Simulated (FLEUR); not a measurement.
**Magnetic state of EuAl2Si2 from several starts**

Aim: find out whether EuAl2Si2 carries moments, and which collinear order costs least.

Program: FLEUR MaX-R8.1. Level of theory: PBE with U = 6 eV on Eu f; all-electron FLAPW, Dirac cores, scalar-relativistic bands. Results are calculated unless marked as measured.

### 1. The structure

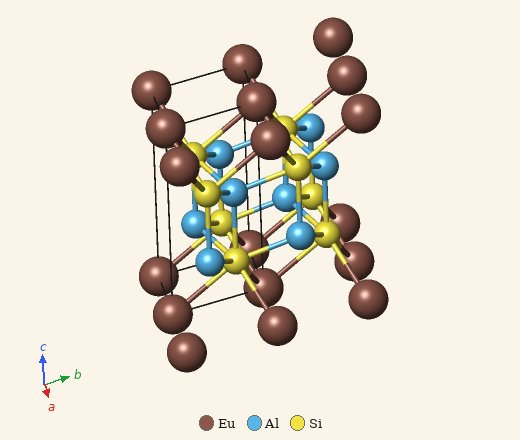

Start, viewed slightly off an axis; europium brown, aluminium blue, silicon yellow. 2×2×1 cells are drawn. Bonds to atoms that aren't drawn are left out. Some periodic images of atoms are drawn too.

As a file:

```
Eu Al Si
1.0
     4.18100    0.00000    0.00000
    -2.09050    3.62085    0.00000
     0.00000    0.00000    7.25900
Eu Al Si
1 2 2
Direct
  0.00000 0.00000 0.00000
  0.33333 0.66667 0.62980
  0.66667 0.33333 0.37020
  0.33333 0.66667 0.26170
  0.66667 0.33333 0.73830
```

### 2. Run 1 (ferro +)

The parallel start comes first: it shows whether parallel moments hold. A Hubbard U acts on the open shell, since semilocal functionals spread its electrons too much.

The file n_mmp_mat seeds the f occupations with whole cubic orbitals by Hund's first rule, so that the U acts from the first pass. inpgen writes inp.xml from crystal.txt; cutoffs, mixing, functional, smearing and local orbitals are then set in the file. The k list default-1 (kpts.xml, not shown) is a Γ-centred 8×8×4 mesh; where the ranks do not divide the number of points, some are split in two of half the weight.

Contents of inp.xml:

```
<?xml version="1.0" encoding="UTF-8" standalone="no"?>
<fleurInput fleurInputVersion="0.39">
   <comment>
      EuAl2Si2
   </comment>
   <calculationSetup>
      <cutoffs Kmax="3.6" Gmax="10.8" GmaxXC="10.8" numbands="0"/>
      <scfLoop itmax="120" minDistance="0.0001" maxIterBroyd="15" imix="Anderson" alpha="0.05" precondParam="0.0" spinf="2.0" sdNocoIR="T"/>
      <coreElectrons ctail="T" frcor="F" kcrel="0" coretail_lmax="0"/>
      <xcFunctional name="pbe" relativisticCorrections="F"/>
      <magnetism jspins="2"/>
      <soc l_soc="F" theta="0.0" phi="0.0" spav="F"/>
      <expertModes spex="0" secvar="F"/>
      <geometryOptimization l_f="F" forcealpha="1.0" forcemix="BFGS" epsdisp="0.00001" epsforce="0.00001"/>
      <ldaU l_linMix="F" mixParam="0.05" spinf="1.0"/>
   </calculationSetup>
   <cell>
      <bzIntegration valenceElectrons="31.0" mode="hist" fermiSmearingEnergy="0.00183747">
         <kPointListSelection listName="default-1"/>
         <xi:include xmlns:xi="http://www.w3.org/2001/XInclude" href="kpts.xml"> </xi:include>
      </bzIntegration>
      <xi:include xmlns:xi="http://www.w3.org/2001/XInclude" href="sym.xml"> </xi:include>
      <bulkLattice scale="1.0">
         <bravaisMatrix>
            <row-1>    7.9009449269337022     0.0000000000000000     0.0000000000000000</row-1>
            <row-2>   -3.9504724634763000     6.8424190206186664     0.0000000000000000</row-2>
            <row-3>    0.0000000000000000     0.0000000000000000    13.7175219384713998</row-3>
         </bravaisMatrix>
      </bulkLattice>
   </cell>
   <atomSpecies>
      <species name="Europium (7.001" element="Eu" atomicNumber="63">
         <mtSphere radius="2.8" gridPoints="925" logIncrement="0.014"/>
         <atomicCutoffs lmax="10" lnonsphr="8"/>
         <electronConfig flipSpins="F">
            <coreConfig>(1s1/2) (2s1/2) (2p1/2) (2p3/2) (3s1/2) (3p1/2) (3p3/2) (4s1/2) (3d3/2) (3d5/2) (4p1/2) (4p3/2) (4d3/2) (4d5/2)</coreConfig>
            <valenceConfig>(5s1/2) (5p1/2) (5p3/2) (6s1/2) (4f5/2) (4f7/2)</valenceConfig>
            <stateOccupation state="(4f5/2)" spinUp="3.0" spinDown="0.0"/>
            <stateOccupation state="(4f7/2)" spinUp="4.0" spinDown="0.0"/>
         </electronConfig>
         <energyParameters s="6" p="6" d="5" f="4"/>
         <ldaU l="3" U="6.0" J="0.0" l_amf="F"/>
         <lo type="SCLO" l="0" n="5" eDeriv="0"/>
         <lo type="SCLO" l="1" n="5" eDeriv="0"/>
      </species>
      <species name="Aluminum (Al)" element="Al" atomicNumber="13">
         <mtSphere radius="2.34" gridPoints="773" logIncrement="0.015"/>
         <atomicCutoffs lmax="8" lnonsphr="6"/>
         <electronConfig flipSpins="F">
            <coreConfig>(1s1/2) (2s1/2) (2p1/2) (2p3/2)</coreConfig>
            <valenceConfig>(3s1/2) (3p1/2) (3p3/2)</valenceConfig>
            <stateOccupation state="(3p1/2)" spinUp="0.166667" spinDown="0.166667"/>
            <stateOccupation state="(3p3/2)" spinUp="0.333333" spinDown="0.333333"/>
         </electronConfig>
         <energyParameters s="3" p="3" d="3" f="4"/>
      </species>
      <species name="Silicon (Si)" element="Si" atomicNumber="14">
         <mtSphere radius="2.34" gridPoints="773" logIncrement="0.015"/>
         <atomicCutoffs lmax="8" lnonsphr="6"/>
         <electronConfig flipSpins="F">
            <coreConfig>(1s1/2) (2s1/2) (2p1/2) (2p3/2)</coreConfig>
            <valenceConfig>(3s1/2) (3p1/2) (3p3/2)</valenceConfig>
            <stateOccupation state="(3p1/2)" spinUp="0.333333" spinDown="0.333333"/>
            <stateOccupation state="(3p3/2)" spinUp="0.666667" spinDown="0.666667"/>
         </electronConfig>
         <energyParameters s="3" p="3" d="3" f="4"/>
      </species>
   </atomSpecies>
   <atomGroups>
      <atomGroup species="Europium (7.001">
         <relPos label="                   1">.0000000000 .0000000000 .0000000000</relPos>
         <force calculate="T" relaxXYZ="TTT"/>
      </atomGroup>
      <atomGroup species="Aluminum (Al)">
         <relPos label="                   2">1.000/3.000 -1.000/3.000 -.3702000000</relPos>
         <relPos label="                   3">-1.000/3.000 1.000/3.000 .3702000000</relPos>
         <force calculate="T" relaxXYZ="TTT"/>
      </atomGroup>
      <atomGroup species="Silicon (Si)">
         <relPos label="                   4">1.000/3.000 -1.000/3.000 .2617000000</relPos>
         <relPos label="                   5">-1.000/3.000 1.000/3.000 -.2617000000</relPos>
         <force calculate="T" relaxXYZ="TTT"/>
      </atomGroup>
   </atomGroups>
   <output dos="F" band="F" slice="F">
      <bandDOS minEnergy="-.5*Htr" maxEnergy="0.5*Htr" sigma="0.015" storeEVData="T"/>
      <plotting iplot="0" polar="F">
         <plot TwoD="T" vec1="  1.0  0.0  0.0" vec2="  0.0  1.0  0.0" vec3="  0.0  0.0  1.0" zero="  0.0  0.0  0.0" file="plot"/>
      </plotting>
      <moessbauerParams electricFieldGradient="F" isomerShift="F" coreHyperfine="F" valenceHyperfine="F"/>
   </output>
</fleurInput>
```

Contents of crystal.txt:

```
EuAl2Si2
&input film=F cartesian=F /
4.18099999999  0.00000000000  0.00000000000
-2.09050000000  3.62085221321  0.00000000000
0.00000000000  0.00000000000  7.25900000000
1.8897261246
1.0 1.0 1.0

5
63 0.00000000000  0.00000000000  0.00000000000 : 7.001
13 0.33333333333  0.66666666667  0.62980000000
13 0.66666666667  0.33333333333  0.37020000000
14 0.33333333333  0.66666666667  0.26170000000
14 0.66666666667  0.33333333333  0.73830000000

&kpt div1=8 div2=8 div3=4 gamma=T /
```

Command:

```console
OMP_NUM_THREADS=1 inpgen -f crystal.txt > inpgen.log  # inp.xml is then edited as shown
OMP_NUM_THREADS=1 mpirun -n 4 fleur_MPI > fleur.log
```

The program printed:

```text
Welcome to FLEUR        (www.flapw.de)
      MaX-Release 8.1          (www.max-centre.eu)

 ========== k-point set info ==========
 Selected k-point list: default-1
 k-point list type: mesh
 0 x 0 x 0
 Number of k points: 36

 ------------Calculation Setup---------------------------
 Number of MPI-tasks      :            4
 Number of PE/node        :            4
 Number of OMP-threads    :            1
 k-points in parallel     :            4
 pe's per k-point         :            1
 No of k-point loops      :            9
 Eigenvalue solver        :       lapack
 Number of basis functions:          634
 Approximate size of matrices (H+S) per k-point:         0.006 GB
 --------------------------------------------------------
 Iteration:     1   Distance:       6.84069313 me/bohr^3
 Iteration:     2   Distance:       5.87631728 me/bohr^3
 Iteration:     3   Distance:       4.30845250 me/bohr^3
 Iteration:     4   Distance:       2.92463027 me/bohr^3
 Iteration:     5   Distance:       1.41540926 me/bohr^3
 Iteration:     6   Distance:       1.28984614 me/bohr^3
 Iteration:     7   Distance:       0.33844680 me/bohr^3
 Iteration:     8   Distance:       0.23570472 me/bohr^3
 Iteration:     9   Distance:       0.14021418 me/bohr^3
 Iteration:    10   Distance:       0.02695429 me/bohr^3
 Iteration:    11   Distance:       0.02593994 me/bohr^3
 Iteration:    12   Distance:       0.00891502 me/bohr^3
 Iteration:    13   Distance:       0.00734941 me/bohr^3
 Iteration:    14   Distance:       0.00183256 me/bohr^3
 Iteration:    15   Distance:       0.00057832 me/bohr^3
 Iteration:    16   Distance:       0.00053171 me/bohr^3
 Iteration:    17   Distance:       0.00036106 me/bohr^3
 Iteration:    18   Distance:       0.00016206 me/bohr^3
 Iteration:    19   Distance:       0.00007051 me/bohr^3

 ********************************************************************
 Run finished successfully
 Stop message:
   all done
 ********************************************************************

--- out.xml (last complete iteration) ---
<iteration numberForCurrentRun="   19" overallNumber="   19">
         [... left out ...]
         <bandgap value="0.0098049959" units="eV"/>
         <sumValenceSingleParticleEnergies value="-2.1604803130" units="Htr"/>
         <FermiEnergy value="0.2373144204" units="Htr"/>
         <valenceDensity>
            <mtCharges spin="1">
               <mtCharge atomType="1" total="11.0787532" s="1.0500989" p="2.9351959" d="0.2419452" f="6.8498745"/>
               <mtCharge atomType="2" total="0.7166582" s="0.3233965" p="0.3367711" d="0.0513438" f="0.0043278"/>
               <mtCharge atomType="3" total="1.2988487" s="0.5357724" p="0.7307593" d="0.0296377" f="0.0021816"/>
            </mtCharges>
            <mtCharges spin="2">
               <mtCharge atomType="1" total="4.1402851" s="1.0403477" p="2.9033028" d="0.1798536" f="0.0151149"/>
               <mtCharge atomType="2" total="0.7266220" s="0.3253223" p="0.3442320" d="0.0517380" f="0.0044777"/>
               <mtCharge atomType="3" total="1.3257603" s="0.5438528" p="0.7536588" d="0.0259221" f="0.0019064"/>
            </mtCharges>
            <spinDependentCharge spin="1" total="19.0122472" interstitial="3.9024802" mtSpheres="15.1097670"/>
            <spinDependentCharge spin="2" total="11.9877528" interstitial="3.7427030" mtSpheres="8.2450498"/>
            <totalCharge value="30.9999999999"/>
         </valenceDensity>
         [... left out ...]
         <allElectronCharges>
            <spinDependentCharge spin="1" total="62.0122472" interstitial="3.9060382" mtSpheres="58.1062089"/>
            <spinDependentCharge spin="2" total="54.9877527" interstitial="3.7462669" mtSpheres="51.2414858"/>
            <totalCharge value="116.9999999331"/>
         </allElectronCharges>
         <magneticMomentsInMTSpheres units="muBohr">
            <globalMagMoment atomType="1" vec="0.00000   0.00000   6.93847"/>
            <localMagMoment atomType="1" vec="0.00000   0.00000   6.93847"/>
            <globalMagMoment atomType="2" vec="0.00000   0.00000  -0.00996"/>
            <localMagMoment atomType="2" vec="0.00000   0.00000  -0.00996"/>
            <globalMagMoment atomType="3" vec="0.00000   0.00000  -0.02691"/>
            <localMagMoment atomType="3" vec="0.00000   0.00000  -0.02691"/>
         </magneticMomentsInMTSpheres>
         <moessbauerParams unitsHFF="kG" unitsIS="e/bohr^3" unitsEFG="Htr/bohr^2">
         </moessbauerParams>
         <totalEnergy value="   -11918.2472578122" units="Htr">
            <sumOfEigenvalues value="    -7251.4947894261">
               <coreElectrons value="-7249.3343091131"/>
               <valenceElectrons value="-2.1604803130"/>
            </sumOfEigenvalues>
            <densityCoulombPotentialIntegral value="-19699.8445064506"/>
            <densityEffectivePotentialIntegral value="-20120.4236759062"/>
            <chargeDenXCDenIntegral value="-322.7519336204"/>
            <FockExchangeEnergyValence value="0.0000000000"/>
            <FockExchangeEnergyCore value="0.0000000000"/>
            <atomTypeDependentContributions atomType="1">
               <electronNucleiInteractionDifferentMTs value="13304.8631844505"/>
               <MadelungTerm value="-26.1864104501"/>
            </atomTypeDependentContributions>
            <atomTypeDependentContributions atomType="2">
               <electronNucleiInteractionDifferentMTs value="574.8163183188"/>
               <MadelungTerm value="-10.8756611082"/>
            </atomTypeDependentContributions>
            <atomTypeDependentContributions atomType="3">
               <electronNucleiInteractionDifferentMTs value="687.5754911170"/>
               <MadelungTerm value="-10.9238912400"/>
            </atomTypeDependentContributions>
            <dftUCorrection value="-0.7389992380"/>
            <tkbTimesEntropy value="0.0003251358"/>
            <freeEnergy value="-11918.2475829480"/>
            <extrapolationTo0K value="-11918.2474203801"/>
         </totalEnergy>
         <ldaUDensityMatrix>
            <densityMatrixFor spin="1" atomType="1" uIndex="1" l="3" U="6.00000000" J="0.00000000">
               (+0.97997,+0.00000) (+0.00000,+0.00000) (+0.00000,+0.00000) (+0.00000,-0.00137) (+0.00000,+0.00000) (+0.00000,+0.00000) (-0.00122,+0.00000)
               (+0.00000,+0.00000) (+0.97765,+0.00000) (+0.00000,+0.00000) (+0.00000,+0.00000) (+0.00000,-0.00276) (+0.00000,+0.00000) (+0.00000,+0.00000)
               (+0.00000,+0.00000) (+0.00000,+0.00000) (+0.97734,+0.00000) (+0.00000,+0.00000) (+0.00000,+0.00000) (+0.00000,+0.00276) (+0.00000,+0.00000)
               (+0.00000,+0.00137) (+0.00000,+0.00000) (+0.00000,+0.00000) (+0.97994,+0.00000) (+0.00000,+0.00000) (+0.00000,+0.00000) (+0.00000,+0.00137)
               (+0.00000,+0.00000) (+0.00000,+0.00276) (+0.00000,+0.00000) (+0.00000,+0.00000) (+0.97734,+0.00000) (+0.00000,+0.00000) (+0.00000,+0.00000)
               (+0.00000,+0.00000) (+0.00000,+0.00000) (+0.00000,-0.00276) (+0.00000,+0.00000) (+0.00000,+0.00000) (+0.97765,+0.00000) (+0.00000,+0.00000)
               (-0.00122,+0.00000) (+0.00000,+0.00000) (+0.00000,+0.00000) (+0.00000,-0.00137) (+0.00000,+0.00000) (+0.00000,+0.00000) (+0.97997,+0.00000)
            </densityMatrixFor>
            <densityMatrixFor spin="2" atomType="1" uIndex="1" l="3" U="6.00000000" J="0.00000000">
               (+0.00134,+0.00000) (+0.00000,+0.00000) (+0.00000,+0.00000) (+0.00000,+0.00096) (+0.00000,+0.00000) (+0.00000,+0.00000) (+0.00032,+0.00000)
               (+0.00000,+0.00000) (+0.00363,+0.00000) (+0.00000,+0.00000) (+0.00000,+0.00000) (+0.00000,+0.00047) (+0.00000,+0.00000) (+0.00000,+0.00000)
               (+0.00000,+0.00000) (+0.00000,+0.00000) (+0.00178,+0.00000) (+0.00000,+0.00000) (+0.00000,+0.00000) (+0.00000,-0.00047) (+0.00000,+0.00000)
               (+0.00000,-0.00096) (+0.00000,+0.00000) (+0.00000,+0.00000) (+0.00162,+0.00000) (+0.00000,+0.00000) (+0.00000,+0.00000) (+0.00000,-0.00096)
               (+0.00000,+0.00000) (+0.00000,-0.00047) (+0.00000,+0.00000) (+0.00000,+0.00000) (+0.00178,+0.00000) (+0.00000,+0.00000) (+0.00000,+0.00000)
               (+0.00000,+0.00000) (+0.00000,+0.00000) (+0.00000,+0.00047) (+0.00000,+0.00000) (+0.00000,+0.00000) (+0.00363,+0.00000) (+0.00000,+0.00000)
               (+0.00032,+0.00000) (+0.00000,+0.00000) (+0.00000,+0.00000) (+0.00000,+0.00096) (+0.00000,+0.00000) (+0.00000,+0.00000) (+0.00134,+0.00000)
            </densityMatrixFor>
         </ldaUDensityMatrix>
         <ldaUDensityMatrixConvergence>
            <distance spin="1" distance="0.000001"/>
            <distance spin="2" distance="0.000000"/>
         </ldaUDensityMatrixConvergence>
         <densityConvergence units="me/bohr^3">
            <chargeDensity spin="1" distance="0.0000547899"/>
            <chargeDensity spin="2" distance="0.0000439318"/>
            <overallChargeDensity distance="0.0000699486"/>
            <spinDensity distance="0.0000705057"/>
         </densityConvergence>
      </iteration>
```

The job ended after 37 s (4 MPI ranks of Intel Xeon 6975P-C (Granite Rapids), shared host; peak memory 0.37 GiB).

Spin moment in the muffin-tin sphere by atom:

| atom | spin moment in the muffin-tin sphere (μB) |
| --- | --- |
| Eu1 | 6.94 |
| Al2 | -0.01 |
| Al3 | -0.01 |
| Si4 | -0.03 |
| Si5 | -0.03 |

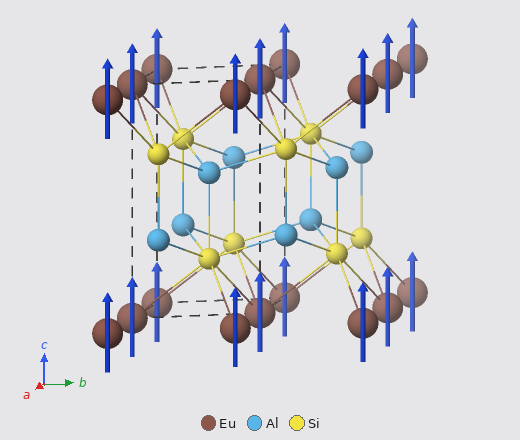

Spin moment in the muffin-tin sphere as arrows, the longest 6.94 μB. Up and down stand for the sign. Arrows give size and sign along the axis of quantisation, drawn up and down the page. Bonds to atoms that aren't drawn are left out. 2×2×1 cells are drawn. Some periodic images of atoms are drawn too.

Read from the output:

| Quantity | Value |
| --- | --- |
| free energy | -324312.0384 eV |
| program's band gap on this mesh (in a metal only a level spacing) | 0.009805 eV |
| magnetization | 7.024 μB |
| final state | ferromagnetic |

After 19 cycles the largest moment stands at 6.94 μB.

(Continued in part 2 of 3.)

[Logs and program files are shortened in this print: banners, set-up blocks, solver, clock and traceback lines can be left out without a mark of their own.]

[Logs are printed without paths, hosts, clocks, repeated set-up lines and the standing remarks that a program may print on its own settings, such as how far it seeks lower states.]

[Hosts, paths, dates, database ids (printed as entryN), source tags and the programs' standing remarks are cut or masked in the printed files.]

[Where a cell is said to come from a database of computed structures, the database is the Materials Project.]
